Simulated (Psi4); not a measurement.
# A workflow on C3H6S (thietane)

Aim: a structure relaxation (B97-3c/def2-mTZVP), then the harmonic vibrations of C3H6S (thietane). 

Program for the calculation: Psi4 1.11.

**Experimental background.**

NIST CCCBDB quotes, for the gas: dipole moment 1.85 D.

The runs below are set against these values where they give the same quantity.

### Step 1. The structure to begin with

The species is C3H6S (10 atoms), meant as a singlet with charge 0. SMILES: `C1CSC1`. All atoms were displaced at random from a relaxed shape. The run starts from this shape.

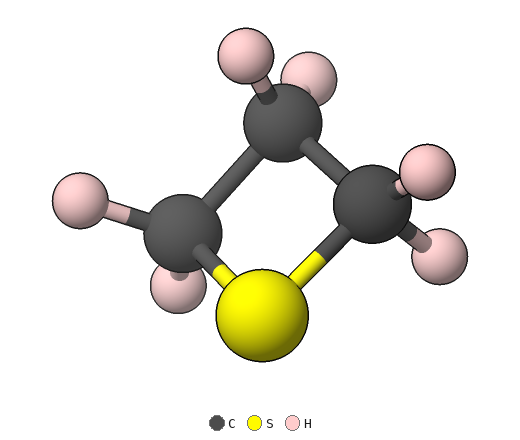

Viewed from a chosen angle; carbon dark grey, sulfur yellow, hydrogen pink.

### Step 2. A structure relaxation at B97-3c/def2-mTZVP (density fitting) (run 1)

job.dat

```
memory 1600 mb

molecule m {
  C
  C 1 r2
  S 2 r3 1 a3
  C 1 r4 2 a4 3 d4
  H 1 r5 4 a5 3 d5
  H 1 r6 5 a6 2 d6
  H 2 r7 1 a7 5 d7
  H 2 r8 7 a8 1 d8
  H 4 r9 1 a9 5 d9
  H 4 r10 9 a10 1 d10

  r2 = 1.575288
  r3 = 1.817059
  a3 = 88.37672
  r4 = 1.512759
  a4 = 92.93877
  d4 = 16.1445
  r5 = 1.036964
  a5 = 123.18387
  d5 = -139.42847
  r6 = 1.078396
  a6 = 112.47931
  d6 = -123.48458
  r7 = 1.137818
  a7 = 117.96172
  d7 = 25.49154
  r8 = 1.179361
  a8 = 110.07993
  d8 = 129.73603
  r9 = 1.004054
  a9 = 124.88728
  d9 = 92.44005
  r10 = 1.240045
  a10 = 109.52659
  d10 = 123.4322
  symmetry c1
}

set {
  geom_maxiter 60
}

e, wfn = optimize('b97-3c', return_wfn=True)
print_variables()
```

Launch:

```sh
$ psi4 -n 1 job.dat job.out
```

job.out:

```text
[...]
  Running in c1 symmetry.
[...]
  Nuclear repulsion =  168.129245947601902
[...]
  Multiplicity = 1
[...]
  Nalpha       = 20
  Nbeta        = 20
[...]
    Number of basis functions: 97
[...]
   @DF-RKS iter   1:  -515.34261610936721    4.32115e-01   1.10655e-02 DIIS/ADIIS
[...]
   @DF-RKS iter   7:  -515.97541199007310   -3.52429e-12   3.71378e-09 DIIS
[...]
    Orbital Energies [Eh]
    ---------------------
    Doubly Occupied:
       1A    -88.013449     2A     -9.922415     3A     -9.922402
       4A     -9.905729     5A     -7.703410     6A     -5.734654
       7A     -5.731456     8A     -5.721896     9A     -0.780268
      10A     -0.621298    11A     -0.611831    12A     -0.503885
      13A     -0.437791    14A     -0.415786    15A     -0.366906
      16A     -0.344950    17A     -0.317780    18A     -0.298067
      19A     -0.258781    20A     -0.184060
[...]
  @DF-RKS Final Energy:  -515.97541199007310
   => Energetics <=
    Nuclear Repulsion Energy =            164.1764110464843327
    One-Electron Energy =               -1033.7735303964855120
    Two-Electron Energy =                 397.7231467338908715
    DFT Exchange-Correlation Energy =     -44.0597182231515490
    Empirical Dispersion Energy =          -0.0417211508112464
    VV10 Nonlocal Energy =                  0.0000000000000000
    Total Energy =                       -515.9754119900730984
[...]
 Multipole Moments:
 ------------------------------------------------------------------------------------
     Multipole            Electronic (a.u.)      Nuclear  (a.u.)        Total (a.u.)
 ------------------------------------------------------------------------------------
 L = 1.  Multiply by 2.5417464519 to convert [e a0] to [Debye]
 Dipole X            :          0.4969601           -0.5929300           -0.0959699
 Dipole Y            :         -3.5990669            4.2127674            0.6137005
 Dipole Z            :          2.9032540           -3.3953258           -0.4920719
 Magnitude           :                                                    0.7924477
[...]
  -Total Gradient:
     Atom            X                  Y                   Z
    ------   -----------------  -----------------  -----------------
       1       -0.000078773156     0.000006699582    -0.000005614167
       2        0.000049107724    -0.000009962241    -0.000043440086
       3        0.000023014086    -0.000036583623     0.000058475014
       4        0.000053474983     0.000028024934    -0.000113867164
       5        0.000017388819    -0.000016707685     0.000003019116
       6        0.000021669446    -0.000009088823     0.000018532389
       7        0.000010655375     0.000000308422     0.000003805835
       8       -0.000021764606     0.000018288926     0.000018738684
       9       -0.000041161497     0.000018398141     0.000038064127
      10        0.000005568533    -0.000004749472     0.000015738562
[...]
```

On the terminal:

```text
Optimizer: Optimization complete!
```

Wall time 48 s (1 thread of Intel Xeon 6975P-C (Granite Rapids), shared host); peak memory 0.84 GiB.

The path in brief:

| step | energy from the first frame kept (eV) | largest force (eV/Å) |
| --- | --- | --- |
| 0 | 0.0000 | 7.0549 |
| 1 | -0.9324 | 2.9552 |
| 2 | -1.0817 | 0.7906 |
| 3 | -1.1088 | 0.3775 |
| 4 | -1.1135 | 0.1054 |
| 5 | -1.1140 | 0.0445 |
| 6 | -1.1140 | 0.0094 |
| 7 | -1.1141 | 0.0066 |

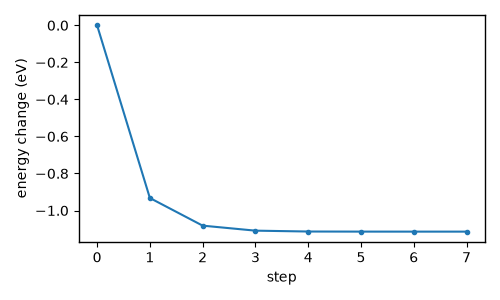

Energy along the run.

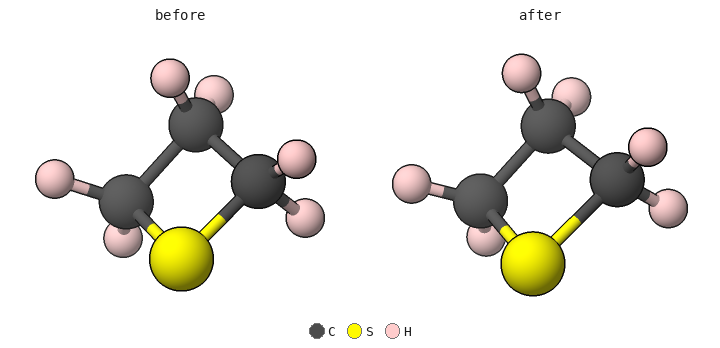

Before and after, at one scale.

After the run. Bond lengths: C1–C2 1.531 Å, C2–S3 1.856 Å, C1–C4 1.531 Å, S3–C4 1.856 Å, C1–H5 1.090 Å, C1–H6 1.087 Å, C2–H7 1.087 Å, C2–H8 1.086 Å, C4–H9 1.085 Å, C4–H10 1.087 Å. Some angles: C1–C2–S3 91.2°, C2–C1–C4 96.5°, C2–S3–C4 76.0°, C1–C4–S3 91.2°, C1–C2–H7 113.6°, C1–C2–H8 116.7°, S3–C2–H7 110.8°, S3–C2–H8 114.1°, C2–C1–H5 115.4°, C2–C1–H6 110.4°.

### Step 3. Vibrational wavenumbers at B97-3c/def2-mTZVP (density fitting) (run 2)

c3h6s.inp

```
memory 1600 mb

molecule {
  0 1
  C     -0.579854     0.475705    -0.283529
  C     -0.247523    -1.017021    -0.360223
  S      0.915656    -0.871511     1.078586
  C      0.643812     0.884160     0.541245
  H     -0.687598     0.981226    -1.242979
  H     -1.491456     0.631746     0.288421
  H      0.288606    -1.297051    -1.263791
  H     -1.068761    -1.708185    -0.198056
  H      0.471258     1.576178     1.359515
  H      1.476735     1.236738    -0.062238
  symmetry c1
}

set t 298.15
set rotational_symmetry_number 1

E = frequency("b97-3c")
```

Launch:

```sh
$ psi4 -i c3h6s.inp -o c3h6s.out -n 1
```

c3h6s.out, cut to the lines that bear on the results:

```text
[...]
  Running in c1 symmetry.
[...]
  Nuclear repulsion =  164.176401719273287
[...]
  Multiplicity = 1
[...]
  Nalpha       = 20
  Nbeta        = 20
[...]
    Number of basis functions: 97
[...]
   @DF-RKS iter   1:  -515.37125620862696    2.60431e-01   1.11762e-02 DIIS/ADIIS
[...]
   @DF-RKS iter  13:  -515.97540983631006   -5.68434e-13   1.63316e-09 DIIS
[...]
  @DF-RKS Final Energy:  -515.97540983631006
   => Energetics <=
    Nuclear Repulsion Energy =            164.1667304408796895
    One-Electron Energy =               -1033.7548971918297411
    Two-Electron Energy =                 397.7132957164086520
    DFT Exchange-Correlation Energy =     -44.0588421647547150
    Empirical Dispersion Energy =          -0.0416966370139472
    VV10 Nonlocal Energy =                  0.0000000000000000
    Total Energy =                       -515.9754098363100638
[...]
  -Total Gradient:
     Atom            X                  Y                   Z
    ------   -----------------  -----------------  -----------------
       1        0.000126362035     0.000017056709    -0.000123451621
       2       -0.000045526171     0.000031729439     0.000040018571
       3        0.000001480530    -0.000052626310     0.000079621274
       4       -0.000367630110    -0.000477636613    -0.000223863641
       5       -0.000008024350    -0.000009219122     0.000016101742
       6        0.000006564046    -0.000014004155     0.000028083939
       7       -0.000007106522    -0.000006367357     0.000007785553
       8        0.000008980998    -0.000015382391    -0.000028143056
       9       -0.000177135309     0.000423946524     0.000750456875
      10        0.000434239145     0.000101578165    -0.000517601563
[...]
  ==> Harmonic Vibrational Analysis <==
[...]
  Freq [cm^-1]                 152.0888            523.7403            659.6280
[...]
  IR activ [km/mol]             1.3659              3.8787              2.0663
[...]
  Freq [cm^-1]                 694.5569            831.5656            849.7590
[...]
  IR activ [km/mol]             3.0263              0.0045              2.3515
[...]
  Freq [cm^-1]                1253.4287           1255.4976           1311.8533
[...]
  Freq [cm^-1]                1486.7022           1488.0094           1513.2088
[...]
  Freq [cm^-1]                3010.4506           3028.5467           3029.8734
[...]
  Freq [cm^-1]                3061.5557           3088.9907           3094.6840
[...]
```

On the terminal:

```text
Warning: used thermodynamics relations inappropriate for low-frequency modes: ['152.0888' '523.7403']
```

Run time: 6.2 min. Hardware: 1 thread of Intel Xeon 6975P-C (Granite Rapids), shared host; peak memory 0.85 GiB.

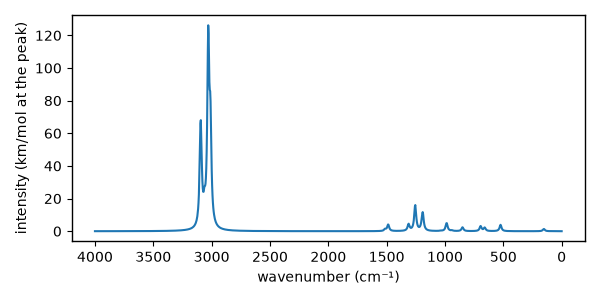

Harmonic infrared spectrum, unscaled, lines broadened by 10 cm⁻¹.

### Step 4. What came out

```
                                                                           quantity             value
                                  run 1, B97-3c/def2-mTZVP: total energy at the end     -515.97541 Eh
                                            run 1, B97-3c/def2-mTZVP: dipole moment            2.01 D
                                              run 1, B97-3c/def2-mTZVP: HOMO energy          -5.01 eV
                                              run 1, B97-3c/def2-mTZVP: LUMO energy          -0.75 eV
                                            run 1, B97-3c/def2-mTZVP: HOMO–LUMO gap           4.26 eV
                               run 2, B97-3c/def2-mTZVP: lowest harmonic wavenumber          152 cm⁻¹
                              run 2, B97-3c/def2-mTZVP: highest harmonic wavenumber         3095 cm⁻¹
                                        run 2, B97-3c/def2-mTZVP: zero-point energy      219.4 kJ/mol
run 2, B97-3c/def2-mTZVP: ideal-gas entropy at 298.15 K (symmetry number 1 as used)  68.2 cal/(mol K)
```

The optimisation (run 1, B97-3c/def2-mTZVP) took 8 steps and changed the energy by -1.114 eV. The measured dipole moment is 1.85 D (NIST CCCBDB); the computed value is 0.16 D (9 %) too high. All 24 modes (run 2, B97-3c/def2-mTZVP) are real, so the shape is a minimum at this level.
